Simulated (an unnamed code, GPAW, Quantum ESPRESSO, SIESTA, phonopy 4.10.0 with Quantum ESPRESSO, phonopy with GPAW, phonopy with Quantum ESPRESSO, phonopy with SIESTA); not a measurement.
**C (Diamond): modes at Γ in several programs**

Is this structure of C (Diamond) stable at the zone centre, and do the programs agree?

Main program and level: Quantum ESPRESSO 7.5; DFT LDA, scalar-relativistic, plane waves, JTH PAW pseudopotentials (first level).

### Step 1. Starting point

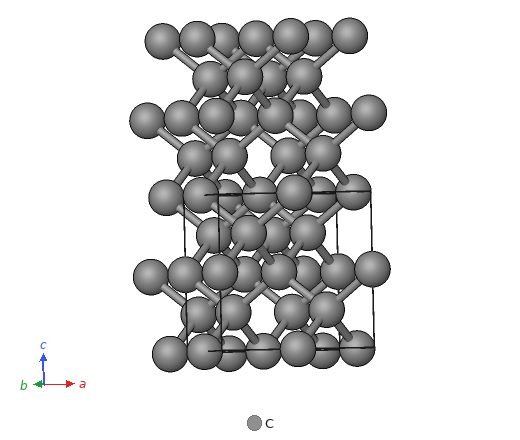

The starting structure, seen slightly off an axis (carbon grey). 1×2×2 cells are drawn. This picture shows the conventional cell, with its axes. Some periodic images of atoms are drawn too.

### Step 2. A first look

A cheap run with smearing and empty bands tells whether the crystal has a gap, which sets the smearing width and the k meshes later on.

This step: DFT LDA, scalar-relativistic, plane waves, PAW; PAW set soft_1 (unnamed code).

The input, input.yaml:

```yaml
crystal:
  lattice:
    - [-1.78337, 0.0, 1.78337]
    - [0.0, 1.78337, 1.78337]
    - [-1.78337, 1.78337, 0.0]
  atoms:
    - { symbol: C, position: [0.5, 0.5, 0.5] }
    - { symbol: C, position: [0.25, 0.25, 0.25] }
kpoints:
  mp_grid: { grid: [8, 8, 8] }
hamiltonian:
  xc: lda
  pseudopotentials: { kind: paw, paw: { folder: soft_1 }, xc_functional: pbe }
scf:
  occupations: { method: gaussian, width: 0.1 }
output:
  forces: true
  stress: true
  eigenvalues: true
```

Started as:

```console
$ dft run input.yaml --threads 2 --pin off --max-ram 5120MiB --backend cpu --events-out ev --progress --plain --runs-dir out
```

Numbers of over 12 decimals in the logs are rounded to 6 here.

What it wrote:

```text
Engine: dft, aarch64-unknown-linux-gnu
Pseudopotentials: kind: paw
Pseudopotential: C, paw, valence charge 4, recommended cutoff 420 eV (normal), soft_1/C.paw
Functional definition: SPW92
  exchange = slater_x
  correlation = pw_c
Crystal: 2 atoms, lattice volume = 11.344 Å³
Basis set: ecut = 420 eV, 229 PW (Γ)
Bands: 8, of which v1, the nominal top of the filled ones, is band 4 counted from 1 (3 counted from 0)
Symmetry: 48 space group operations
Space group: Fd-3m (ITA 227), of the structure as read, at distance tolerance 2.2e-5 Å
k-points: 29 of 512
Non-local potential: C, projectors of the file, l = 0: 2, l = 1: 2, l = 2: 1
PAW form: soft (Blöchl's): semilocal exchange-correlation on the pseudo side does not see the compensation charge
PAW frozen core: C, regenerated for the run's functional, and the local potential with it (the file was generated under x = pbe(κ = 0.804, μ = 0.219515), c = pbe(β = 0.066725))
[...]
E_ewald      = -347.961363
  E_core_change = 0.125665  (= ΣΔE_core)
  E_smearing   = -0.000000  (= −TS)
  E_closure    = 0.000000  (closes the sum)
  Σ components = -485.975572   (vs F -485.975572, Δ=0.00e0)
--- Forces (eV/Å), atoms counted from 1 ---
  atom   1  C     -0.00000000    -0.00000000    -0.00000000
  atom   2  C      0.00000000    -0.00000000    -0.00000000
  max |Σ_I F_I| component: 2.04e-16 eV/Å
--- Stress (GPa, compression-positive) ---
      -13.191412       0.000000      -0.000000
        0.000000     -13.191412      -0.000000
        0.000000       0.000000     -13.191412
  P = ⅓ Tr σ = -13.1914 GPa (-131.914 kbar)
--- Band table (eV; the first three rows and the last of 29) ---
  k-point 0: bands = ["-8.2429", "13.0937", "13.0937", "13.0937", "18.6328", "18.6328", "18.6328", "26.5699"]
  k-point 1: bands = ["-7.8108", "10.7026", "12.4417", "12.4417", "19.4850", "19.4850", "19.9290", "26.8680"]
  k-point 2: bands = ["-6.5271", "6.5545", "11.3485", "11.3485", "20.8146", "20.8146", "21.2697", "27.6251"]
  k-point 28: bands = ["1.3049", "1.3049", "4.7283", "4.7283", "23.5364", "23.5364", "25.3956", "25.3956"]
[key lines of the parts left out:]
SCF converged after 6 iterations
Free energy (F): -485.975572 eV
Fermi energy:    15.146378 eV
```

It took 0.26 s on 2 threads of Arm Neoverse V1, shared host; peak memory 0.22 GiB; 0.39 s of CPU time.

Numbers from this step:

| Item | Value |
| --- | --- |
| pressure | -13.19 GPa |
| gap on the k-mesh | 4.107 eV |
| volume per atom | 5.672 Å³ |

A gap of 4.1 eV opens on this mesh, so the crystal is taken as an insulator; the start stands at -13 GPa.

### Step 3. Relaxing the cell, Quantum ESPRESSO LDA

A level has its own equilibrium cell, which is sought here; levels that aren't relaxed below take the first one's cell. Plane waves with JTH PAW potentials: the basis doesn't move with the atoms and converges with the cutoff.

This step: DFT LDA, scalar-relativistic, plane waves, JTH PAW pseudopotentials (Quantum ESPRESSO 7.5).

The input, relax.py:

```python
import os
import numpy as np
from ase.io import read, write
from ase.calculators.espresso import Espresso, EspressoProfile
from ase.constraints import FixSymmetry
from ase.optimize import BFGS
from ase.filters import FrechetCellFilter

def calculator(label):
    return Espresso(profile=EspressoProfile(command='mpirun -n 2 pw.x -nk 2', pseudo_dir=os.path.abspath('pseudo')), directory=label,
                    pseudopotentials={'C': 'C.upf'}, kpts=(10, 10, 10),
                    input_data=dict(ecutwfc=68.0, ecutrho=340.0, occupations='smearing', smearing='gaussian', degauss=0.002, conv_thr=1e-10,
                                    mixing_beta=0.7, electron_maxstep=200, tprnfor=True, tstress=True))

atoms = read('POSCAR')
atoms.set_constraint(FixSymmetry(atoms, symprec=1e-3))
atoms.calc = calculator('relax')
opt = BFGS(FrechetCellFilter(atoms), trajectory='relax.traj')
if not opt.run(fmax=0.002, steps=80):
    raise RuntimeError('relaxation not converged')
print('cell', atoms.cell.cellpar().round(4), 'volume per atom', round(atoms.get_volume() / len(atoms), 4))
```

The input, POSCAR:

```
C 
 1.0000000000000000
    -1.7833699999999999    0.0000000000000000    1.7833699999999999
     0.0000000000000000    1.7833699999999999    1.7833699999999999
    -1.7833699999999999    1.7833699999999999    0.0000000000000000
 C  
   2
Direct
  0.5000000000000000  0.5000000000000000  0.4999999999999999
  0.2500000000000000  0.2500000000000000  0.2500000000000000
```

Started as:

```console
$ python relax.py
```

What it wrote:

```text
[clock times left out]
Step          Energy          fmax
BFGS:    0     -484.976285        0.494638
BFGS:    1     -484.985030        0.331630
BFGS:    2     -484.992006        0.008996
BFGS:    3     -484.992011        0.000167
cell [ 2.4956  2.4956  2.4956 60.     60.     60.    ] volume per atom 5.4955
```

Relaxation path:

```csv
step,energy less that of the first step (eV),volume (Å³)
1,0.0000,11.34
2,-0.0087,11.22
3,-0.0157,10.98
4,-0.0157,10.99
```

```csv
"conventional cell, symmetrised",before,after,change
a (Å),3.567,3.529,-1.0 %
b (Å),3.567,3.529,-1.0 %
c (Å),3.567,3.529,-1.0 %
volume (Å³/atom),5.67,5.50,-3.1 %
```

Final coordinates:

```xyz
2
Lattice="-1.7647 0.0000 1.7647 0.0000 1.7647 1.7647 -1.7647 1.7647 0.0000" Properties=species:S:1:pos:R:3 pbc="T T T"
C    -1.7647    1.7647    1.7647
C    -0.8823    0.8823    0.8823
```

Worked out from the results:

```yaml
volume_per_atom: 5.495 Å³
```

The cutoff is raised for this step, since the stress converges more slowly than the forces and a low one would shrink the cell.

### Step 4. Forces on displaced atoms, Quantum ESPRESSO LDA (own cell)

At the zone centre all cells move alike, so single atoms of the unit cell are moved, by 0.03 Å along the few directions that symmetry leaves unlike.

The input, forces.py:

```python
import os
import numpy as np
from ase.io import read, write
from ase.calculators.espresso import Espresso, EspressoProfile
from glob import glob

def calculator(label):
    return Espresso(profile=EspressoProfile(command='mpirun -n 2 pw.x -nk 2', pseudo_dir=os.path.abspath('pseudo')), directory=label,
                    pseudopotentials={'C': 'C.upf'}, kpts=(10, 10, 10),
                    input_data=dict(ecutwfc=50.0, ecutrho=250.0, occupations='smearing', smearing='gaussian', degauss=0.002, conv_thr=1e-10,
                                    mixing_beta=0.7, electron_maxstep=200, tprnfor=True, tstress=False))

forces = []
for name in sorted(glob('POSCAR-*')):
    atoms = read(name, format='vasp')
    atoms.calc = calculator(name.replace('POSCAR', 'disp'))
    forces.append(atoms.get_forces())
    print(name, 'energy', round(atoms.get_potential_energy(), 6), 'eV  largest force', round(float(abs(forces[-1]).max()), 5), 'eV/A', flush=True)
np.save('forces.npy', np.array(forces))
```

The input, POSCAR:

```
C 
 1.0000000000000000
    -1.7646874000000001    0.0000000000000000    1.7646873999999997
     0.0000000000000000    1.7646874000000008    1.7646874000000001
    -1.7646874000000006    1.7646874000000012    0.0000000000000000
 C  
   2
Direct
  0.5000000000000000  0.5000000000000000  0.5000000000000000
  0.2500000000000000  0.2500000000000000  0.2500000000000000
```

The input, displace.py:

```python
import phonopy
from phonopy.interface.calculator import read_crystal_structure, write_supercells_with_displacements

cell, info = read_crystal_structure('POSCAR', interface_mode='vasp')
ph = phonopy.Phonopy(cell, supercell_matrix=[1, 1, 1], primitive_matrix='P')
ph.generate_displacements(distance=0.03)
write_supercells_with_displacements('vasp', ph.supercell, ph.supercells_with_displacements)
ph.save('phonopy_disp.yaml')
print(len(ph.supercells_with_displacements), 'displaced supercells of', len(ph.supercell), 'atoms')
```

Started as:

```console
$ python displace.py
$ python forces.py
```

What it wrote:

```text
POSCAR-001 energy -484.96685 eV  largest force 0.82202 eV/A
```

The largest force component is 0.82 eV/Å. The forces are taken at 50 Ry, well under the cutoff of the relaxation, so they carry a larger basis error.

### Step 5. From forces to phonons, Quantum ESPRESSO LDA (own cell)

Forces over shifts give the constants, symmetry fills in the rest, and the drift of the forces is removed so that the acoustic modes vanish at Γ.

The input, phonons.py:

```python
import numpy as np
import phonopy

ph = phonopy.load('phonopy_disp.yaml', produce_fc=False, is_nac=False)
f = np.load('forces.npy')
ph.forces = f - f.mean(axis=1, keepdims=True)
ph.produce_force_constants()
ph.symmetrize_force_constants()
ph.run_qpoints([[0, 0, 0]])
print('THz', np.round(ph.qpoints.frequencies[0], 3))
ph.set_irreps([0, 0, 0], degeneracy_tolerance=0.05)
ph.show_irreps()
```

Started as:

```console
$ python phonons.py
```

What it wrote:

```text
THz [-0.     0.     0.    39.712 39.712 39.712]

-------------------------------
  Irreducible representations
-------------------------------
q-point: [0. 0. 0.]
Point group: m-3m
Point group at q-point: m-3m

Original rotation matrices:

     1         2         3         4         5         6
 --------  --------  --------  --------  --------  --------
  1  0  0   1  1  1   0  1  0   0  0 -1   0  0  1  -1  0  0
  0  1  0   0  0 -1   1  0  0   1  1  1  -1 -1 -1   0 -1  0
  0  0  1  -1  0  0  -1 -1 -1   0 -1  0   1  0  0   1  1  1

     7         8         9        10        11        12
 --------  --------  --------  --------  --------  --------
 -1 -1 -1   0 -1  0   0  0  1  -1  0  0  -1 -1 -1   0 -1  0
  0  0  1  -1  0  0   0  1  0   0  0 -1   1  0  0   1  1  1
  0  1  0   0  0 -1  -1 -1 -1   0 -1  0   0  0  1  -1  0  0

    13        14        15        16        17        18
 --------  --------  --------  --------  --------  --------
  1  0  0   1  1  1   0  1  0   0  0 -1  -1 -1 -1   0 -1  0
 -1 -1 -1   0 -1  0   0  0  1  -1  0  0   0  1  0   0  0 -1
  0  1  0   0  0 -1   1  0  0   1  1  1   1  0  0   1  1  1

    19        20        21        22        23        24
 --------  --------  --------  --------  --------  --------
  0  0  1  -1  0  0   0  1  0   0  0 -1   1  0  0   1  1  1
  1  0  0   1  1  1  -1 -1 -1   0 -1  0   0  0  1  -1  0  0
  0  1  0   0  0 -1   0  0  1  -1  0  0  -1 -1 -1   0 -1  0

    25        26        27        28        29        30
 --------  --------  --------  --------  --------  --------
 -1  0  0  -1 -1 -1   0 -1  0   0  0  1   0  0 -1   1  0  0
  0 -1  0   0  0  1  -1  0  0  -1 -1 -1   1  1  1   0  1  0
  0  0 -1   1  0  0   1  1  1   0  1  0  -1  0  0  -1 -1 -1

    31        32        33        34        35        36
 --------  --------  --------  --------  --------  --------
  1  1  1   0  1  0   0  0 -1   1  0  0   1  1  1   0  1  0
[...]
37        38        39        40        41        42
 --------  --------  --------  --------  --------  --------
[...]
43        44        45        46        47        48
 --------  --------  --------  --------  --------  --------
[...]
Transformation matrix:

-0.500  0.000 -0.500
 0.000  0.500  0.500
 0.500  0.500  0.000

Rotation matrices after transformation matrix:

     E        C4       C4^2       C4       C4^2       C2
 --------  --------  --------  --------  --------  --------
[...]
C4^2       C2        C3        C2        C3        C4
 --------  --------  --------  --------  --------  --------
[...]
C3        C2        C3        C4        C3        C4
 --------  --------  --------  --------  --------  --------
[...]
C3        C2        C3        C2        C3        C4
 --------  --------  --------  --------  --------  --------
[...]
i        S4        sgh       S4        sgh       sgd
 --------  --------  --------  --------  --------  --------
[...]
sgh       sgd       S6        sgd       S6        S4
 --------  --------  --------  --------  --------  --------
[...]
0 -1  0  -1  0  0  -1  0  0   0  1  0   1  0  0   0 -1  0
  0  0  1   0  0  1   0 -1  0  -1  0  0   0  1  0   1  0  0

    S6        sgd       S6        S4        S6        S4
 --------  --------  --------  --------  --------  --------
  0  0  1   0  0  1   0  0  1   0  0  1   0 -1  0  -1  0  0
 -1  0  0   0  1  0   1  0  0   0 -1  0   0  0 -1   0  0 -1
  0  1  0   1  0  0   0 -1  0  -1  0  0  -1  0  0   0  1  0

    S6        sgd       S6        sgd       S6        S4
 --------  --------  --------  --------  --------  --------
  0  1  0   1  0  0   0  1  0   1  0  0   0 -1  0  -1  0  0
  0  0 -1   0  0 -1   0  0  1   0  0  1   0  0  1   0  0  1
  1  0  0   0 -1  0  -1  0  0   0  1  0   1  0  0   0 -1  0

Character table:

  1 (   0.000): T1u
    ( 3,   0.0) ( 1,   0.0) ( 1, 180.0) ( 1,   0.0) ( 1, 180.0) ( 1, 180.0)
    ( 1, 180.0) ( 1, 180.0) ( 0,   0.0) ( 1, 180.0) ( 0,   0.0) ( 1,   0.0)
    ( 0,   0.0) ( 1, 180.0) ( 0,   0.0) ( 1,   0.0) ( 0,   0.0) ( 1,   0.0)
    ( 0,   0.0) ( 1, 180.0) ( 0,   0.0) ( 1, 180.0) ( 0,   0.0) ( 1,   0.0)
    ( 3, 180.0) ( 1, 180.0) ( 1,   0.0) ( 1, 180.0) ( 1,   0.0) ( 1,   0.0)
    ( 1,   0.0) ( 1,   0.0) ( 0,   0.0) ( 1,   0.0) ( 0,   0.0) ( 1, 180.0)
    ( 0,   0.0) ( 1,   0.0) ( 0,   0.0) ( 1, 180.0) ( 0,   0.0) ( 1, 180.0)
    ( 0,   0.0) ( 1,   0.0) ( 0,   0.0) ( 1,   0.0) ( 0,   0.0) ( 1, 180.0)

  4 (  39.712): T2g
    ( 3,   0.0) ( 1, 180.0) ( 1, 180.0) ( 1, 180.0) ( 1, 180.0) ( 1,   0.0)
    ( 1, 180.0) ( 1,   0.0) ( 0,   0.0) ( 1,   0.0) ( 0,   0.0) ( 1, 180.0)
    ( 0,   0.0) ( 1,   0.0) ( 0,   0.0) ( 1, 180.0) ( 0,   0.0) ( 1, 180.0)
    ( 0,   0.0) ( 1,   0.0) ( 0,   0.0) ( 1,   0.0) ( 0,   0.0) ( 1, 180.0)
    ( 3,   0.0) ( 1, 180.0) ( 1, 180.0) ( 1, 180.0) ( 1, 180.0) ( 1,   0.0)
    ( 1, 180.0) ( 1,   0.0) ( 0,   0.0) ( 1,   0.0) ( 0,   0.0) ( 1, 180.0)
    ( 0,   0.0) ( 1,   0.0) ( 0,   0.0) ( 1, 180.0) ( 0,   0.0) ( 1, 180.0)
    ( 0,   0.0) ( 1,   0.0) ( 0,   0.0) ( 1,   0.0) ( 0,   0.0) ( 1, 180.0)
```

Numbers from this step:

```yaml
highest_optical_zone_centre_mode_no_lo_to_term: 1325 cm⁻¹
lowest_optical_zone_centre_mode: 1325 cm⁻¹
```

No LO-TO term; unit eigenvectors of the mass-weighted matrix. Modes at Γ:

```csv
mode,frequency (cm⁻¹),symmetry
1,0.0,T1u
2,0.0,T1u
3,0.0,T1u
4,1324.6,T2g
5,1324.6,T2g
6,1324.6,T2g
```

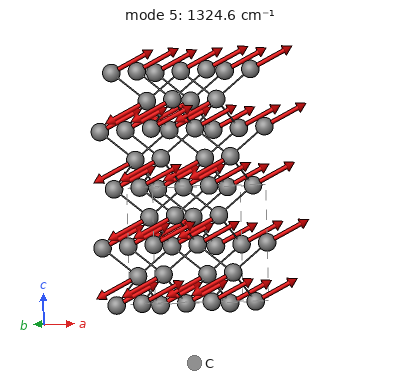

Displacement patterns of mode 5 at Γ; arrows are exaggerated. 1×2×2 conventional cells are drawn. Some periodic images of atoms are drawn too.

The lowest optical mode at Γ lies at 1325 cm⁻¹.

### Step 6. The level's own cell, GPAW LDA

A level has its own equilibrium cell, which is sought here; levels that aren't relaxed below take the first one's cell. Plane waves don't move with the atoms and converge with the cutoff; the PAW setups add fixed atomic parts.

This step: DFT LDA, scalar-relativistic, plane waves, GPAW PAW setups (GPAW 26.7.0).

The input, relax.py:

```python
import os
import numpy as np
from ase.io import read, write
from gpaw import GPAW, PW, FermiDirac
from ase.constraints import FixSymmetry
from ase.optimize import BFGS
from ase.filters import FrechetCellFilter

def calculator(label):
    return GPAW(mode=PW(850), xc='LDA', kpts={'size': (10, 10, 10), 'gamma': True}, occupations=FermiDirac(0.01),
                convergence={'forces': 1e-4, 'density': 1e-7}, maxiter=200, txt=label + '.txt')

atoms = read('POSCAR')
atoms.set_constraint(FixSymmetry(atoms, symprec=1e-3))
atoms.calc = calculator('relax')
opt = BFGS(FrechetCellFilter(atoms), trajectory='relax.traj')
if not opt.run(fmax=0.002, steps=80):
    raise RuntimeError('relaxation not converged')
print('cell', atoms.cell.cellpar().round(4), 'volume per atom', round(atoms.get_volume() / len(atoms), 4))
```

POSCAR is that of step 4.

Started as:

```console
$ mpirun -n 2 gpaw python relax.py
```

What it wrote:

```text
[clock times left out]
Step          Energy          fmax
BFGS:    0      -20.295090        0.020402
BFGS:    1      -20.295119        0.013330
BFGS:    2      -20.295207        0.000023
cell [ 2.4967  2.4967  2.4967 60.     60.     60.    ] volume per atom 5.5024
cell [ 2.4967  2.4967  2.4967 60.     60.     60.    ] volume per atom 5.5024
```

Little changed from the start: no atom moved by 0.005 Å and no cell edge by 0.1 %.

Numbers from this step:

```
volume per atom : 5.502 Å³
```

Its volume is 0.1 % above that of the first level. The cutoff is raised for this step, since the stress converges more slowly than the forces and a low one would shrink the cell.

### Step 7. Forces on displaced atoms, GPAW LDA (own cell)

The input, forces.py:

```python
import os
import numpy as np
from ase.io import read, write
from gpaw import GPAW, PW, FermiDirac
from glob import glob
from ase.parallel import parprint, world

def calculator(label):
    return GPAW(mode=PW(650), xc='LDA', kpts={'size': (10, 10, 10), 'gamma': True}, occupations=FermiDirac(0.01),
                convergence={'forces': 1e-4, 'density': 1e-7}, maxiter=200, txt=label + '.txt')

forces = []
for name in sorted(glob('POSCAR-*')):
    atoms = read(name, format='vasp')
    atoms.calc = calculator(name.replace('POSCAR', 'disp'))
    forces.append(atoms.get_forces())
    parprint(name, 'energy', round(atoms.get_potential_energy(), 6), 'eV  largest force', round(float(abs(forces[-1]).max()), 5), 'eV/A', flush=True)
if world.rank == 0:
    np.save('forces.npy', np.array(forces))
```

The input, POSCAR:

```
C 
 1.0000000000000000
    -1.7654293999999993    0.0000000000000000    1.7654293999999997
     0.0000000000000000    1.7654294000000004    1.7654293999999990
    -1.7654293999999993    1.7654294000000010    0.0000000000000000
 C  
   2
Direct
  0.4999999999999999  0.5000000000000001  0.5000000000000000
  0.2500000000000000  0.2500000000000001  0.2500000000000000
```

displace.py is that of step 4.

Started as:

```console
$ python displace.py
$ mpirun -n 2 gpaw python forces.py
```

What it wrote:

```text
POSCAR-001 energy -20.257444 eV  largest force 0.82394 eV/A
```

Worked out from the results:

```
net force left over, by displaced cell : 0 eV/Å
```

The largest force component is 0.82 eV/Å. The forces are taken at 650 eV, well under the cutoff of the relaxation, so they carry a larger basis error.

(Continued in part 2 of 2.)

[Host names and launcher messages were left out of these logs when they were recorded.]

[Logs are printed without paths, hosts, clocks, repeated set-up lines and the standing remarks that a program may print on its own settings, such as how far it seeks lower states.]

[Hosts, paths, dates, database ids (printed as entryN), source tags and the programs' standing remarks are cut or masked in the printed files.]
